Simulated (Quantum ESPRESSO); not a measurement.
# TiC (Fm-3m): what a setting does to the phonons

Wanted: convergence of the phonon frequencies of TiC (Fm-3m).

Calculated with Quantum ESPRESSO 7.5; DFT LDA, scalar-relativistic, plane waves, PseudoDojo norm-conserving pseudopotentials.

The database entry behind the starting cell differs from later determinations by our own check (0.1 to 0.3 % short, probably kX units), so it need not match the best structure at ambient conditions.

### 1. Starting point

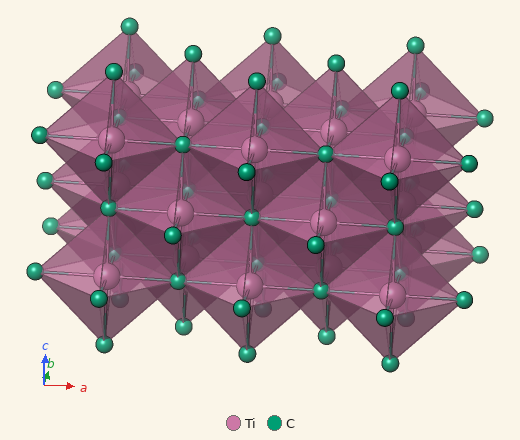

The cell as given, slightly off an axis (titanium pink, carbon teal). 2×1×1 cells are drawn. This picture shows the conventional cell, with its axes. Some periodic images of atoms are drawn too.

Coordinates:

```
Ti C
1.0
    -2.15930    0.00000    2.15930
     0.00000    2.15930    2.15930
    -2.15930    2.15930    0.00000
Ti C
1 1
Direct
  0.00000 0.00000 0.00000
  0.50000 0.50000 0.50000
```

### 2. A first look

A cheap run with smearing and empty bands tells whether the crystal has a gap, which decides between fixed occupations and smearing later on.

probe.in reads:

```
&CONTROL
  calculation = 'scf'
  prefix      = 'x'
  outdir      = './tmp'
  pseudo_dir  = './pseudo'
  tprnfor     = .true.
  tstress     = .true.
  verbosity   = 'high'
/
&SYSTEM
  ibrav       = 2
  celldm(1)   = 8.16097124
  nat         = 2
  ntyp        = 2
  ecutwfc     = 92.0
  occupations = 'smearing'
  smearing    = 'gaussian'
  degauss     = 0.01
/
&ELECTRONS
  conv_thr         = 1.0d-07
  mixing_beta      = 0.7
  electron_maxstep = 100
/
ATOMIC_SPECIES
 Ti     47.8670  Ti.upf
 C      12.0110  C.upf
ATOMIC_POSITIONS crystal
 Ti     0.000000000   0.000000000   0.000000000
 C      0.500000000   0.500000000   0.500000000
K_POINTS automatic
 8 8 8 0 0 0
```

Started as:

```sh
$ OMP_NUM_THREADS=1 mpirun -n 8 pw.x -nk 8 -in probe.in > probe.out
```

What it wrote:

```text
[banners, grids, parts of the stress and lines that vanish by symmetry left out]
Program PWSCF v.7.5
     bravais-lattice index     =            2
     lattice parameter (alat)  =       8.1610  a.u.
[...]
kinetic-energy cutoff     =      92.0000  Ry
     charge density cutoff     =     368.0000  Ry
     scf convergence threshold =      1.0E-07
[...]
Exchange-correlation= SLA  PW   NOGX NOGC
                           (   1   4   0   0   0   0   0)
[...]
48 Sym. Ops., with inversion, found
[...]
(     0          1          0      )
                  (     0          0          1      )
[...]
(  0.0000000  1.0000000  0.0000000 )
                  (  0.0000000  0.0000000  1.0000000 )
[...]
(     1          0         -1      )
                  (     0          0         -1      )
[...]
(  0.0000000 -1.0000000  0.0000000 )
[...]
(     0          1         -1      )
                  (     0          1          0      )
[...]
( -1.0000000  0.0000000  0.0000000 )
                  (  0.0000000  1.0000000  0.0000000 )
[...]
number of k points=    29  Gaussian smearing, width (Ry)=  0.0100
[...]
End of self-consistent calculation
[...]
the Fermi energy is    14.5222 ev
!    total energy              =    -130.89477328 Ry
[...]
convergence has been achieved in  12 iterations
[...]
atom    1 type  1   force =     0.00000000    0.00000000   -0.00000000
     atom    2 type  2   force =     0.00000000    0.00000000    0.00000000
[...]
Total force =     0.000000     Total SCF correction =     0.000000
[...]
total   stress  (Ry/bohr**3)                   (kbar)     P=     -101.08
[...]
XML data file, charge density, pseudopotentials, collected wavefunctions

   JOB DONE.
```

Run time: 3 s. Hardware: 8 MPI ranks of Arm Neoverse V1, shared host.

This step gave:

| Property | Result |
| --- | --- |
| volume per atom | 10.07 Å³ |
| pressure | -10.11 GPa |
| gap on the k-mesh | 0 eV |

No gap opens on this mesh, so smearing is kept; the start stands at -10 GPa.

### 3. Relaxing the cell and atoms

The relaxation runs at a cutoff a fifth above that of the response, since stress converges more slowly with the basis than frequencies do. Forces and stress are brought to rest with tight thresholds.

relax.in reads:

```
&CONTROL
  calculation   = 'vc-relax'
  prefix        = 'x'
  outdir        = './tmp'
  pseudo_dir    = './pseudo'
  tprnfor       = .true.
  tstress       = .true.
  forc_conv_thr = 2.0d-05
  etot_conv_thr = 1.0d-07
  nstep         = 40
/
&SYSTEM
  ibrav       = 2
  celldm(1)   = 8.16097124
  nat         = 2
  ntyp        = 2
  ecutwfc     = 110
  occupations = 'smearing'
  smearing    = 'mv'
  degauss     = 0.02
/
&ELECTRONS
  conv_thr         = 1.0d-11
  mixing_beta      = 0.7
  electron_maxstep = 100
/
&IONS
/
&CELL
  press_conv_thr = 0.2
/
ATOMIC_SPECIES
 Ti     47.8670  Ti.upf
 C      12.0110  C.upf
ATOMIC_POSITIONS crystal
 Ti     0.000000000   0.000000000   0.000000000
 C      0.500000000   0.500000000   0.500000000
K_POINTS automatic
 14 14 14 0 0 0
```

Started as:

```sh
$ OMP_NUM_THREADS=1 mpirun -n 8 pw.x -nk 8 -in relax.in > relax.out
```

What it wrote:

```text
[banners, grids, parts of the stress and lines that vanish by symmetry left out]
[banner, memory and clock lines left out]
Program PWSCF v.7.5

[...]
kinetic-energy cutoff     =     110.0000  Ry
     charge density cutoff     =     440.0000  Ry
     scf convergence threshold =      1.0E-11
[...]
energy convergence thresh.=      1.0E-07
     force convergence thresh. =      2.0E-05
     press convergence thresh. =      2.0E-01
     Exchange-correlation= SLA  PW   NOGX NOGC
                           (   1   4   0   0   0   0   0)
[...]
48 Sym. Ops., with inversion, found
[...]
number of k points=   104  Marzari-Vanderbilt smearing, width (Ry)=  0.0200
[...]
End of self-consistent calculation
[...]
the Fermi energy is    14.5527 ev
!    total energy              =    -130.89482687 Ry
[...]
convergence has been achieved in  22 iterations
[...]
atom    1 type  1   force =    -0.00000000   -0.00000000    0.00000000
     atom    2 type  2   force =     0.00000000    0.00000000   -0.00000000
     Total force =     0.000000     Total SCF correction =     0.000000
[...]
total   stress  (Ry/bohr**3)                   (kbar)     P=     -101.69
[...]
number of bfgs steps    =   0
[...]
CELL_PARAMETERS (alat=  8.16097124)
[...]
ATOMIC_POSITIONS (crystal)
Ti               0.0000000000       -0.0000000000       -0.0000000000
C                0.5000000000        0.5000000000        0.5000000000
[...]
New effective cutoffs (rho, wfc):  454.20  113.90
[...]
End of self-consistent calculation
[...]
the Fermi energy is    15.4785 ev
!    total energy              =    -130.89645309 Ry
[...]
convergence has been achieved in  11 iterations
[...]
atom    1 type  1   force =    -0.00000000   -0.00000000    0.00000000
     atom    2 type  2   force =     0.00000000    0.00000000   -0.00000000
     Total force =     0.000000     Total SCF correction =     0.000000
[...]
total   stress  (Ry/bohr**3)                   (kbar)     P=       38.76
[...]
number of bfgs steps    =   1
[...]
CELL_PARAMETERS (alat=  8.16097124)
[...]
ATOMIC_POSITIONS (crystal)
Ti               0.0000000000       -0.0000000000       -0.0000000000
C                0.5000000000        0.5000000000        0.5000000000
[...]
New effective cutoffs (rho, wfc):  449.93  112.83
[...]
End of self-consistent calculation
[...]
the Fermi energy is    15.2236 ev
!    total energy              =    -130.89667840 Ry
[...]
convergence has been achieved in  11 iterations
[...]
atom    1 type  1   force =     0.00000000    0.00000000    0.00000000
     atom    2 type  2   force =    -0.00000000   -0.00000000   -0.00000000
     Total force =     0.000000     Total SCF correction =     0.000000
[...]
total   stress  (Ry/bohr**3)                   (kbar)     P=       -2.24
[...]
number of bfgs steps    =   2
[...]
CELL_PARAMETERS (alat=  8.16097124)
[...]
ATOMIC_POSITIONS (crystal)
[...]
New effective cutoffs (rho, wfc):  450.17  112.89
[...]
End of self-consistent calculation
[...]
the Fermi energy is    15.2376 ev
!    total energy              =    -130.89667919 Ry
[...]
convergence has been achieved in   9 iterations
[...]
atom    1 type  1   force =     0.00000000    0.00000000    0.00000000
     atom    2 type  2   force =     0.00000000    0.00000000    0.00000000
     Total force =     0.000000     Total SCF correction =     0.000000
[...]
total   stress  (Ry/bohr**3)                   (kbar)     P=       -0.05
[...]
number of bfgs steps    =   3
[...]
small trust_radius: resetting bfgs history
[...]
CELL_PARAMETERS (alat=  8.16097124)
[...]
ATOMIC_POSITIONS (crystal)
[...]
New effective cutoffs (rho, wfc):  450.17  112.89
[...]
End of self-consistent calculation
[...]
the Fermi energy is    15.2380 ev
!    total energy              =    -130.89667919 Ry
[...]
convergence has been achieved in   4 iterations
[...]
atom    1 type  1   force =     0.00000000    0.00000000   -0.00000000
     atom    2 type  2   force =     0.00000000   -0.00000000    0.00000000
     Total force =     0.000000     Total SCF correction =     0.000000
[...]
total   stress  (Ry/bohr**3)                   (kbar)     P=        0.02
[...]
bfgs converged in   5 scf cycles and   4 bfgs steps
[...]
End of BFGS Geometry Optimization
     Final enthalpy           =    -130.8966791868 Ry
     File ./tmp/x.bfgs deleted, as requested
[...]
CELL_PARAMETERS (alat=  8.16097124)
[...]
ATOMIC_POSITIONS (crystal)
Ti               0.0000000000       -0.0000000000       -0.0000000000
C                0.5000000000        0.5000000000        0.5000000000
[...]
Final scf calculation at the relaxed structure.
[...]
kinetic-energy cutoff     =     110.0000  Ry
     charge density cutoff     =     440.0000  Ry
     scf convergence threshold =      1.0E-13
[...]
press convergence thresh. =      2.0E-01
     Exchange-correlation= SLA  PW   NOGX NOGC
                           (   1   4   0   0   0   0   0)
[...]
48 Sym. Ops., with inversion, found
[...]
number of k points=   104  Marzari-Vanderbilt smearing, width (Ry)=  0.0200
[...]
End of self-consistent calculation
[...]
the Fermi energy is    15.2380 ev
!    total energy              =    -130.89667610 Ry
[...]
convergence has been achieved in  23 iterations
[...]
atom    1 type  1   force =     0.00000000   -0.00000000    0.00000000
     atom    2 type  2   force =    -0.00000000    0.00000000   -0.00000000
     Total force =     0.000000     Total SCF correction =     0.000000
[...]
total   stress  (Ry/bohr**3)                   (kbar)     P=        0.02
[...]
XML data file, charge density, pseudopotentials, collected wavefunctions
```

Run time: 56 s. Hardware: 8 MPI ranks; 7.4 min of CPU time.

Relaxation path:

| step | energy less that of the first step (eV) | largest force (eV/Å) | pressure (GPa) | volume (Å³) |
| --- | --- | --- | --- | --- |
| 1 | 0.0000 | 0.0000 | -10.17 | 20.14 |
| 2 | -0.0221 | 0.0000 | 3.88 | 19.11 |
| 3 | -0.0252 | 0.0000 | -0.22 | 19.38 |
| 4 | -0.0252 | 0.0000 | -0.01 | 19.37 |
| 5 | -0.0252 | 0.0000 | 0.00 | 19.37 |
| 6 | -0.0252 | 0.0000 | 0.00 | 19.37 |

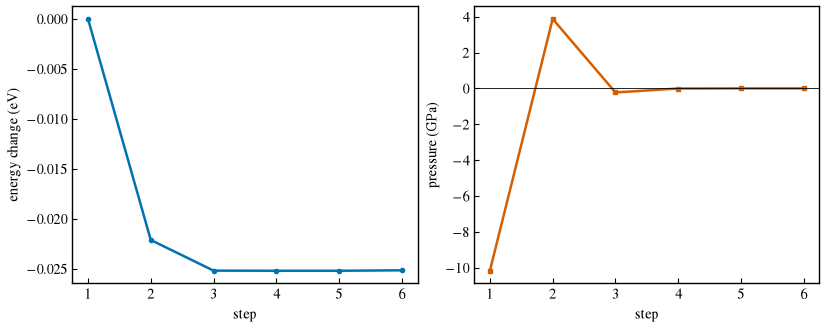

Energy and pressure along the relaxation.

| conventional cell, symmetrised | before | after | change |
| --- | --- | --- | --- |
| a (Å) | 4.319 | 4.263 | -1.3 % |
| b (Å) | 4.319 | 4.263 | -1.3 % |
| c (Å) | 4.319 | 4.263 | -1.3 % |
| volume (Å³/atom) | 10.07 | 9.68 | -3.8 % |

The relaxed structure:

```
Ti C
1.0
    -2.13146    0.00000    2.13146
     0.00000    2.13146    2.13146
    -2.13146    2.13146    0.00000
Ti C
1 1
Direct
  0.00000 0.00000 0.00000
  0.50000 0.50000 0.50000
```

The last row of the table of steps is pw.x's closing run on a basis chosen anew for the final cell, so its energy can jump.

Numbers from this step:

```yaml
volume_per_atom: 9.683 Å³
pressure: 0.002 GPa
```

The volume changes by -3.8 % from the cell with which this run began.

### 4. Self-consistent run for the response

Perturbation theory inherits every error of the wavefunctions, so the threshold is set near the limit of the arithmetic. Smearing stays on, as the first look found no gap above 0.3 eV.

scf.in reads:

```
&CONTROL
  calculation = 'scf'
  prefix      = 'x'
  outdir      = './tmp'
  pseudo_dir  = './pseudo'
  tprnfor     = .true.
  tstress     = .true.
/
&SYSTEM
  ibrav       = 2
  celldm(1)   = 8.05573418
  nat         = 2
  ntyp        = 2
  ecutwfc     = 92.0
  occupations = 'smearing'
  smearing    = 'mv'
  degauss     = 0.02
/
&ELECTRONS
  conv_thr         = 1.0d-12
  mixing_beta      = 0.7
  electron_maxstep = 100
/
ATOMIC_SPECIES
 Ti     47.8670  Ti.upf
 C      12.0110  C.upf
ATOMIC_POSITIONS crystal
 Ti     0.000000000   0.000000000   0.000000000
 C      0.500000000   0.500000000   0.500000000
K_POINTS automatic
 16 16 16 0 0 0
```

Started as:

```sh
$ OMP_NUM_THREADS=1 mpirun -n 8 pw.x -nk 8 -in scf.in > scf.out
```

What it wrote:

```text
[banners, grids, parts of the stress and lines that vanish by symmetry left out]
[banner, memory and clock lines left out]
Program PWSCF v.7.5

[...]
kinetic-energy cutoff     =      92.0000  Ry
     charge density cutoff     =     368.0000  Ry
     scf convergence threshold =      1.0E-12
[...]
Exchange-correlation= SLA  PW   NOGX NOGC
                           (   1   4   0   0   0   0   0)
[...]
48 Sym. Ops., with inversion, found
[...]
number of k points=   145  Marzari-Vanderbilt smearing, width (Ry)=  0.0200
[...]
End of self-consistent calculation
[...]
the Fermi energy is    15.2508 ev
!    total energy              =    -130.89666318 Ry
[...]
convergence has been achieved in  22 iterations
[...]
atom    1 type  1   force =    -0.00000000   -0.00000000   -0.00000000
     atom    2 type  2   force =     0.00000000    0.00000000    0.00000000
     Total force =     0.000000     Total SCF correction =     0.000000
[...]
total   stress  (Ry/bohr**3)                   (kbar)     P=        0.15
[...]
XML data file, charge density, pseudopotentials, collected wavefunctions
```

Run time: 17 s. Hardware: 8 MPI ranks; 2.2 min of CPU time.

This step gave:

```yaml
pressure: 0.015 GPa
```

The cell stands at 0.015 GPa, close enough for phonons.

### 5. Zone-centre response

At q = 0 one unit cell holds all displacements; symmetry groups them into irreducible representations that are solved one by one. With smeared occupations no response to a homogeneous field can be asked.

ph.in reads:

```
phonons
&INPUTPH
  prefix       = 'x'
  outdir       = './tmp'
  fildyn       = 'g.dyn'
  tr2_ph       = 1.0d-18
  alpha_mix(1) = 0.4
  nmix_ph      = 8
/
0.000000000000 0.000000000000 0.000000000000
```

Started as:

```sh
$ OMP_NUM_THREADS=1 mpirun -n 8 ph.x -nk 8 -in ph.in > ph.out
```

What it wrote:

```text
[banners, grids, parts of the stress and lines that vanish by symmetry left out]
[banner, memory and clock lines left out]
Program PHONON v.7.5

     ./tmp/x.save/

     IMPORTANT: XC functional enforced from input :
     Exchange-correlation= PW
                           (   1   4   0   0   0   0   0)
     Any further DFT definition will be discarded
     Please, verify this is what you really want

     G-vector sticks info

     Reading collected, re-writing distributed wavefunctions in ./tmp/

     Number and degeneracy of irreps per q-point
       N         xq(1)         xq(2)         xq(3)   N irreps
       1   0.000000000   0.000000000   0.000000000       2
        3   3

     Calculation of q =    0.0000000   0.0000000   0.0000000

     phonons

     bravais-lattice index     =            2
     lattice parameter (alat)  =       8.0557  a.u.
     unit-cell volume          =     130.6939 (a.u.)^3
     number of atoms/cell      =            2
     number of atomic types    =            2
     kinetic-energy cut-off    =      92.0000  Ry
     charge density cut-off    =     368.0000  Ry
     convergence threshold     =      1.0E-18
     beta                      =       0.4000
     number of iterations used =            8
     Exchange-correlation= PW
                           (   1   4   0   0   0   0   0)

     celldm(1)=    8.05573  celldm(2)=    0.00000  celldm(3)=    0.00000
     celldm(4)=    0.00000  celldm(5)=    0.00000  celldm(6)=    0.00000

     crystal axes: (cart. coord. in units of alat)
               a(1) = ( -0.5000  0.0000  0.5000 )
               a(2) = (  0.0000  0.5000  0.5000 )
               a(3) = ( -0.5000  0.5000  0.0000 )

     reciprocal axes: (cart. coord. in units 2 pi/alat)
               b(1) = ( -1.0000 -1.0000  1.0000 )
               b(2) = (  1.0000  1.0000  1.0000 )
               b(3) = ( -1.0000  1.0000 -1.0000 )

     Atoms inside the unit cell:

     Cartesian axes

     site n.  atom      mass           positions (alat units)
        1  Ti     47.8670   tau(    1) = (    0.00000    0.00000    0.00000  )
        2  C      12.0110   tau(    2) = (   -0.50000    0.50000    0.50000  )

     Computing dynamical matrix for
                    q = (   0.0000000   0.0000000   0.0000000 )

     49 Sym.Ops. (with q -> -q+G )

     G cutoff =  604.9205  (  15593 G-vectors)     FFT grid: ( 36, 36, 36)

     number of k points=   145  Marzari-Vanderbilt smearing, width (Ry)=  0.0200

     PseudoPot. # 1 for Ti read from file:
     ./pseudo/Ti.upf
     Pseudo is Norm-conserving + core correction, Zval = 12.0
     Using radial grid of 1568 points,  6 beta functions with:
                l(1) =   0
                l(2) =   0
                l(3) =   1
                l(4) =   1
                l(5) =   2
                l(6) =   2

     PseudoPot. # 2 for C  read from file:
     ./pseudo/C.upf
     Pseudo is Norm-conserving + core correction, Zval =  4.0
     Using radial grid of 1234 points,  4 beta functions with:
                l(1) =   0
                l(2) =   0
                l(3) =   1
                l(4) =   1

     Mode symmetry, O_h (m-3m)  point group:

     Atomic displacements:
     There are    2 irreducible representations

     Representation     1      3 modes -  To be done

     Representation     2      3 modes -  To be done

     Alpha used in Ewald sum =   2.8000

     Representation #   1 modes #   1   2   3

     Self-consistent Calculation
      iter #   1   av.it.:   7.5
      thresh= 1.000E-02 alpha_mix =  0.400 |ddv_scf|^2 =  2.032E-07
      iter #   2   av.it.:  13.9
      thresh= 4.507E-05 alpha_mix =  0.400 |ddv_scf|^2 =  2.481E-08
      iter #   3   av.it.:  14.2
      thresh= 1.575E-05 alpha_mix =  0.400 |ddv_scf|^2 =  3.983E-10
      iter #   4   av.it.:  14.2
      thresh= 1.996E-06 alpha_mix =  0.400 |ddv_scf|^2 =  2.762E-11
      iter #   5   av.it.:  14.4
      thresh= 5.255E-07 alpha_mix =  0.400 |ddv_scf|^2 =  9.787E-14
      iter #   6   av.it.:  13.7
      thresh= 3.128E-08 alpha_mix =  0.400 |ddv_scf|^2 =  2.601E-14
      iter #   7   av.it.:  14.6
      thresh= 1.613E-08 alpha_mix =  0.400 |ddv_scf|^2 =  4.438E-17
      iter #   8   av.it.:  15.3
      thresh= 6.662E-10 alpha_mix =  0.400 |ddv_scf|^2 =  9.553E-19

     End of self-consistent calculation

     Convergence has been achieved

     Representation #   2 modes #   4   5   6

     Self-consistent Calculation
      iter #   1   av.it.:   9.7
      thresh= 1.000E-02 alpha_mix =  0.400 |ddv_scf|^2 =  4.584E-06
      iter #   2   av.it.:  13.9
      thresh= 2.141E-04 alpha_mix =  0.400 |ddv_scf|^2 =  2.817E-07
      iter #   3   av.it.:  14.1
      thresh= 5.307E-05 alpha_mix =  0.400 |ddv_scf|^2 =  4.370E-09
      iter #   4   av.it.:  15.1
      thresh= 6.610E-06 alpha_mix =  0.400 |ddv_scf|^2 =  2.751E-11
      iter #   5   av.it.:  14.3
      thresh= 5.245E-07 alpha_mix =  0.400 |ddv_scf|^2 =  4.594E-12
      iter #   6   av.it.:  14.6
      thresh= 2.143E-07 alpha_mix =  0.400 |ddv_scf|^2 =  1.547E-13
      iter #   7   av.it.:  15.2
      thresh= 3.933E-08 alpha_mix =  0.400 |ddv_scf|^2 =  1.310E-16
      iter #   8   av.it.:  13.8
      thresh= 1.144E-09 alpha_mix =  0.400 |ddv_scf|^2 =  3.504E-17
      iter #   9   av.it.:  14.5
      thresh= 5.920E-10 alpha_mix =  0.400 |ddv_scf|^2 =  7.437E-20

     End of self-consistent calculation

     Convergence has been achieved

     Number of q in the star =    1
     List of q in the star:
          1   0.000000000   0.000000000   0.000000000

     Diagonalizing the dynamical matrix

     q = (    0.000000000   0.000000000   0.000000000 )

 **************************************************************************
     freq (    1) =       0.044674 [THz] =       1.490154 [cm-1]
     freq (    2) =       0.044674 [THz] =       1.490154 [cm-1]
     freq (    3) =       0.044674 [THz] =       1.490154 [cm-1]
     freq (    4) =      16.553434 [THz] =     552.163112 [cm-1]
     freq (    5) =      16.553434 [THz] =     552.163112 [cm-1]
     freq (    6) =      16.553434 [THz] =     552.163112 [cm-1]
 **************************************************************************

     Mode symmetry, O_h (m-3m)  point group:

     freq (   1-   3) =          1.5  [cm-1]   --> T_1u G_15  G_4- I
     freq (   4-   6) =        552.2  [cm-1]   --> T_1u G_15  G_4- I
```

The job ended after 1.9 min (8 MPI ranks; 15 min of CPU time).

Numbers from this step:

```
largest acoustic frequency at the zone centre before the sum rule : 1.49 cm⁻¹
highest optical zone-centre mode (no LO-TO term)                  : 552.2 cm⁻¹
lowest optical zone-centre mode                                   : 552.2 cm⁻¹
```

The acoustic modes at Γ come out as far as 1.5 cm⁻¹ from zero, where they should vanish, a small numerical error.

(Continued in part 2 of 3.)

[Host names and launcher messages were left out of these logs when they were recorded.]

[Logs are printed without paths, hosts, clocks, repeated set-up lines and the standing remarks that a program may print on its own settings, such as how far it seeks lower states.]

[Hosts, paths, dates, database ids (printed as entryN), source tags and the programs' standing remarks are cut or masked in the printed files.]
